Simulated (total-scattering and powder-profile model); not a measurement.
# Distances between atoms in Fe₃Se₄: the function G(r)

Fe₃Se₄, monoclinic, space group C2/m (No. 12); a = 12.704 Å, b = 3.541 Å, c = 6.208 Å and β = 117.4°. Total scattering of X-rays by this structure would give the G(r) below, computed and cut at Q = 22 Å⁻¹.

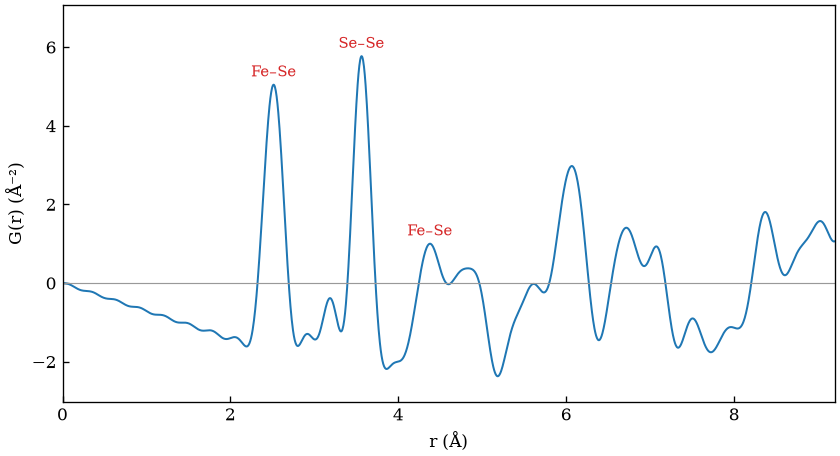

Fe–Se pairs make the first peak, at 2.51 Å. In the structure Fe has on average six Se neighbours at 2.42 to 2.61 Å. Next come Fe–Fe pairs at 2.92 Å. Below the first distance there are no pairs, so G(r) falls along −4πρ₀r, here with ρ₀ = 0.056 atoms/Å³; the ripples on that line and between the peaks come from the cut at Q = 22 Å⁻¹.
